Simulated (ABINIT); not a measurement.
## A GW chain in ABINIT: BeTe (F-43m)

How does a plane-wave GW calculation on BeTe (F-43m) run from the first input to the gap?

Calculated with ABINIT 10.8.3; PBE and many-body steps on it, plane waves.

**The experiments to reproduce.**

- Gap 2.7 eV: absolute (indirect, Gamma to X) gap; bulk crystal (quoted from earlier experiment) (quoted in “The band structure of BeTe - a combined experimental and theoretical study”, 1997, arxiv:cond-mat/9712266).

- Gap 2.8 eV: absolute (indirect, Gamma to X) gap, second literature value; film (quoted from earlier experiment) (quoted in “The band structure of BeTe - a combined experimental and theoretical study”, 1997, arxiv:cond-mat/9712266).

## 1. The starting structure

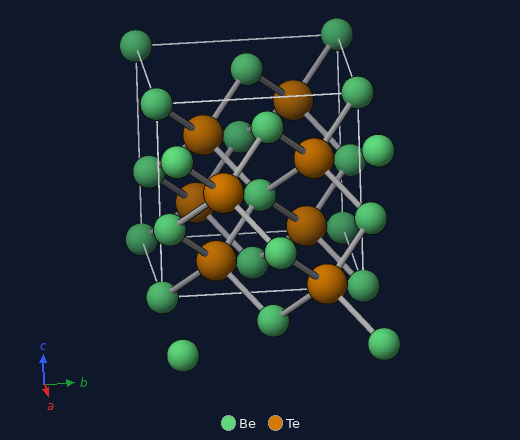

The starting structure, seen slightly off an axis (beryllium green, tellurium orange). 2×1×1 cells are drawn. This picture shows the conventional cell, with its axes. Bonds to atoms that aren't drawn are left out. Some periodic images of atoms are drawn too.

The cell and positions are those that the Materials Project relaxed with its own functionals (PBE, PBE+U or r2SCAN), kept fixed.

## 2. Ground state

This step: ABINIT 10.8.3; DFT, PBE with spin-orbit coupling, plane waves, norm-conserving pseudopotentials.

The ground-state density comes first.

Input file run.abi:

```
acell 3*1.0 Angstrom
rprim 
  -0.000000000000 2.831458787600 2.831458787600
  2.831458787600 0.000000000000 2.831458787600
  2.831458787600 2.831458787600 0.000000000000
ntypat 2
znucl 4 52
natom 2
typat 1 2
xred 
  0.000000000000 0.000000000000 0.000000000000
  0.750000000000 0.750000000000 0.750000000000
pp_dirpath "pseudos"
pseudos "Be.upf, Te.upf"
ecut 49
nspinor 2
ngkpt 6 6 6
nshiftk 1
shiftk 0 0 0
kptopt 1
chksymbreak 0
nband 38
occopt 1
tolvrs 1e-10
nstep 60
prtwf 0
optforces 0
optstress 0
indata_prefix "in"
outdata_prefix "out"
tmpdata_prefix "tmp"
```

Command:

```console
> OMP_NUM_THREADS=1 mpirun -n 8 abinit run.abi > log
```

Numbers of over 12 decimals in the logs are rounded to 6 here.

The program printed:

```text
.Version 10.8.3 of ABINIT. v10.8.2 released Aug 2026.

 Symmetries : space group F-4 3 m (#216); Bravais cF (face-center cubic)
================================================================================
 Values of the parameters that define the memory need of the present run
     intxc =       0    ionmov =       0      iscf =       7    lmnmax =      16
     lnmax =      16     mgfft =      48  mpssoang =       5    mqgrid =    3001
     natom =       2  nloc_mem =       1    nspden =       1   nspinor =       2
    nsppol =       1      nsym =      24    n1xccc =    2501    ntypat =       2
    occopt =       1   xclevel =       2
-    mband =          38        mffmem =           1         mkmem =           2
       mpw =        5040          nfft =      110592          nkpt =          16
================================================================================
  Rough estimation (10% accuracy) of disk space for files :
================================================================================

--------------------------------------------------------------------------------
------------- Echo of variables that govern the present computation ------------
--------------------------------------------------------------------------------
 -outvars: echo values of preprocessed input variables --------
            acell      1.8897261259E+00  1.8897261259E+00  1.8897261259E+00 Bohr

      chksymbreak           0
             ecut      4.90000000E+01 Hartree
-          fftalg         312

              ixc     -101130
              kpt      0.00000000E+00  0.00000000E+00  0.00000000E+00
                       1.66666667E-01  0.00000000E+00  0.00000000E+00
                       3.33333333E-01  0.00000000E+00  0.00000000E+00
                       5.00000000E-01  0.00000000E+00  0.00000000E+00
                       1.66666667E-01  1.66666667E-01  0.00000000E+00
                       3.33333333E-01  1.66666667E-01  0.00000000E+00
                       5.00000000E-01  1.66666667E-01  0.00000000E+00
                      -3.33333333E-01  1.66666667E-01  0.00000000E+00
                      -1.66666667E-01  1.66666667E-01  0.00000000E+00
   [... 5 further rows ...]
                      -3.33333333E-01  3.33333333E-01  1.66666667E-01
                      -3.33333333E-01  5.00000000E-01  1.66666667E-01
         kptrlatt        6    0    0      0    6    0      0    0    6
          kptrlen      4.54020393E+01
P           mkmem           2
            natom           2
            nband          38
            ngfft          48      48      48
             nkpt          16
          nspinor           2
            nstep          60
             nsym          24
           ntypat           2
              occ      1.000000  1.000000  1.000000  1.000000  1.000000  1.000000
                       1.000000  1.000000  1.000000  1.000000  1.000000  1.000000
                       1.000000  1.000000  1.000000  1.000000  1.000000  1.000000
                       1.000000  1.000000  1.000000  1.000000  1.000000  1.000000
                       1.000000  1.000000  1.000000  1.000000  0.000000  0.000000
                       0.000000  0.000000  0.000000  0.000000  0.000000  0.000000
                       0.000000  0.000000
        optforces           0
        optstress           0
            prtwf           0
            rprim     -0.0000000000E+00  2.8314587876E+00  2.8314587876E+00
[...]
spgroup         216

           tolvrs      1.00000000E-10

             xred      0.0000000000E+00  0.0000000000E+00  0.0000000000E+00
[...]
znucl        4.00000   52.00000

================================================================================

 chkinp: Checking input parameters for consistency.

================================================================================
== DATASET  1 ==================================================================
-   mpi_nproc: 8, omp_nthreads: 1 (-1 if OMP is not activated)

--- !DatasetInfo
iteration_state: {dtset: 1, }
dimensions: {natom: 2, nkpt: 16, mband: 38, nsppol: 1, nspinor: 2, nspden: 1, mpw: 5040, }
cutoff_energies: {ecut:  49.0, pawecutdg:  -1.0, }
electrons: {nelect:   2.80000000E+01, charge:   0.00000000E+00, occopt:   1.00000000E+00, tsmear:   1.00000000E-02, }

 Real(R)+Recip(G) space primitive vectors, cartesian coordinates (Bohr,Bohr^-1):
 R(1)=  0.0000000  5.3506816  5.3506816  G(1)= -0.0934460  0.0934460  0.0934460
 R(2)=  5.3506816  0.0000000  5.3506816  G(2)=  0.0934460 -0.0934460  0.0934460
 R(3)=  5.3506816  5.3506816  0.0000000  G(3)=  0.0934460  0.0934460 -0.0934460
 Unit cell volume ucvol=  3.0637783E+02 bohr^3
 Angles (23,13,12)=  6.00000000E+01  6.00000000E+01  6.00000000E+01 degrees

 getcut: wavevector=  0.0000  0.0000  0.0000  ngfft=  48  48  48
         ecut(hartree)=     49.000   => boxcut(ratio)=   2.01305

--- Pseudopotential description ------------------------------------------------
- Be Generated using ONCVPSP code by D. R. Hamann
-  4.00000   4.00000  180506                  znucl, zion, pspdat
12 -101130 1 -1 1358                          pspcod,pspxc,lmax,lloc,mmax
     nproj     2     2     0     0
     spin-orbit psp
        nprojso     3     0     0
  pspatm : epsatm=    2.91773363
         --- l  ekb(1:nproj) -->
[...]
spin-orbit 1    0.002504   -0.000746    0.000303
 pspatm: atomic psp has been read  and splines computed

- Te Generated using ONCVPSP code by D. R. Hamann
- 52.00000  24.00000  180506                  znucl, zion, pspdat
12 -101130 2 -1 1324                          pspcod,pspxc,lmax,lloc,mmax
     nproj     2     4     2     0
     spin-orbit psp
        nprojso     4     4     0
  pspatm : epsatm=   29.25368682
         --- l  ekb(1:nproj) -->
[...]
1    3.247198   -0.734078    0.001154   -0.000653
             2   -3.345255   -0.978120
  spin-orbit 1    0.640020   -0.070179    0.052920   -0.003021
  spin-orbit 2    0.069297    0.023186   -0.000392   -0.000053
 pspatm: atomic psp has been read  and splines computed

   9.00799773E+02                                ecore*ucvol(ha*bohr**3)
--------------------------------------------------------------------------------

_setup2: Arith. and geom. avg. npw (full set) are    5018.486    5018.469

================================================================================

--- !BeginCycle
iteration_state: {dtset: 1, }
solver: {iscf: 7, nstep: 60, nline: 4, wfoptalg: 0, }
tolerances: {tolvrs: 1.00E-10, }

     iter   Etot(hartree)      deltaE(h)  residm     vres2
 ETOT  1  -294.93867956128    -2.949E+02 9.945E-01 3.902E+01
 ETOT  2  -295.27443786660    -3.358E-01 1.142E-02 6.830E+00
 ETOT  3  -295.27610498632    -1.667E-03 1.761E-03 9.781E-01
 ETOT  4  -295.27616281802    -5.783E-05 6.251E-04 7.191E-02
 ETOT  5  -295.27617181972    -9.002E-06 7.065E-04 3.525E-03
 ETOT  6  -295.27617234477    -5.251E-07 1.621E-04 1.913E-04
 ETOT  7  -295.27617234895    -4.176E-09 2.049E-04 9.294E-06
 ETOT  8  -295.27617234927    -3.170E-10 3.006E-05 1.151E-07
 ETOT  9  -295.27617234927    -3.865E-12 3.283E-05 2.558E-09
 ETOT 10  -295.27617234927     1.762E-12 3.936E-06 1.149E-10
 ETOT 11  -295.27617234927    -2.046E-12 5.058E-06 1.261E-12

 At SCF step   11       vres2   =  1.26E-12 < tolvrs=  1.00E-10 =>converged.

--- !ResultsGS
iteration_state: {dtset: 1, }
comment   : Summary of ground state results
lattice_vectors:
- [ -0.0000000,   5.3506816,   5.3506816, ]
- [  5.3506816,   0.0000000,   5.3506816, ]
- [  5.3506816,   5.3506816,   0.0000000, ]
lattice_lengths: [   7.56701,    7.56701,    7.56701, ]
lattice_angles: [ 60.000,  60.000,  60.000, ] # degrees, (23, 13, 12)
lattice_volume:   3.0637783E+02
convergence: {deltae: -2.046E-12, res2:  1.261E-12, residm:  5.058E-06, diffor:  0.000E+00, }
etotal    :  -2.95276172E+02
entropy   :   0.00000000E+00
fermie    :   2.15724692E-01
cartesian_stress_tensor: null
pressure_GPa: null
xred      :
- [  0.0000E+00,   0.0000E+00,   0.0000E+00, Be]
- [  7.5000E-01,   7.5000E-01,   7.5000E-01, Te]
cartesian_forces: null
force_length_stats: {min: null, max: null, mean: null, }

 Integrated electronic density in atomic spheres:
 ------------------------------------------------
 Atom  Sphere_radius  Integrated_density
    1        2.00000          2.99139811
    2        2.00000         19.95259977
================================================================================

 ----iterations are completed or convergence reached----

 Mean square residual over all n,k,spin=   22.758E-09; max=  50.585E-07
 reduced coordinates (array xred) for    2 atoms
       0.000000000000      0.000000000000      0.000000000000
       0.750000000000      0.750000000000      0.750000000000
 rms dE/dt=  0.0000E+00; max dE/dt=  0.0000E+00; dE/dt below (all hartree)
    1       0.000000000000      0.000000000000      0.000000000000
    2       0.000000000000      0.000000000000      0.000000000000

 cartesian coordinates (angstrom) at end:
    1      0.000000     0.000000     0.000000
    2      4.247188     4.247188     4.247188
 length scales=  1.889726125908  1.889726125908  1.889726125908 bohr
              =  1.000000000000  1.000000000000  1.000000000000 angstroms
 prteigrs : about to open file out_EIG
 Fermi (or HOMO) energy (hartree) =   0.21572   Average Vxc (hartree)=  -0.35143
 Eigenvalues (hartree) for nkpt=  16  k points:
 kpt#   1, nband= 38, wtk=  0.00463, kpt=  0.0000  0.0000  0.0000 (reduced coord)
  -5.62797   -5.62797   -4.04112   -4.04112   -3.68441   -3.68441   -3.68441   -3.68441
  -3.48399   -3.48399   -1.15548   -1.15548   -1.15548   -1.15548   -1.10190   -1.10190
  -1.10162   -1.10162   -1.10162   -1.10162   -0.24252   -0.24252    0.18136    0.18136
   0.21572    0.21572    0.21572    0.21572    0.33768    0.33768    0.33996    0.33996
   0.33996    0.33996    0.34184    0.34184    0.51299    0.51299
 prteigrs : prtvol=0 or 1, do not print more k-points.

--- !EnergyTerms
iteration_state     : {dtset: 1, }
comment             : Components of total free energy in Hartree
kinetic             :  1.04084968622480E+02
hartree             :  1.05270007797808E+02
xc                  : -3.93944411994725E+01
Ewald energy        : -1.34011432758694E+02
psp_core            :  2.94015980414740E+00
local_psp           : -3.09390903785151E+02
non_local_psp       : -2.47745308303906E+01
total_energy        : -2.95276172349272E+02
total_energy_eV     : -8.03487397503090E+03
band_energy         : -5.20580787419513E+01

== END DATASET(S) ==============================================================
================================================================================

 -outvars: echo values of variables after computation  --------
           etotal     -2.9527617235E+02
            nband          38
             nkpt          16
          spgroup         216
 [... the other variables as echoed above ...]

 Calculation completed.
```

The job ended after 70 s (8 MPI ranks of Arm Neoverse N1, shared host; peak memory 0.81 GiB; 9.1 min of CPU time).

This step gave:

```
total energy               : -8034.8740 eV
gap                        : 1.735 eV
k of the valence top       : 0, 0, 0
k of the conduction bottom : 0.5, 0.5, 0
least direct gap           : 3.319 eV
```

The gap is indirect, with the least direct gap 1.58 eV higher.

(Part 1 of 3 ends here.)

[Paths, hosts, dates, memory and timing lines, banners, echoed tables and standing remarks are left out of the program output.]

[Logs are printed without paths, hosts, clocks, repeated set-up lines and the standing remarks that a program may print on its own settings, such as how far it seeks lower states.]

[Runs of the session that timed out or met a known fault of the program may be left out.]

[Hosts, paths, dates, database ids (printed as entryN), source tags and the programs' standing remarks are cut or masked in the printed files.]

[G0W0 gaps are taken among the corrected bands and points alone; a level outside them can change the order at an edge.]

[Where the unnamed code stands beside ABINIT at settings called matched, ABINIT's density can come from a denser mesh and the files from another edition; pairs whose starting gaps differed by over 0.03 eV were left out, so agreement reads better than it is.]
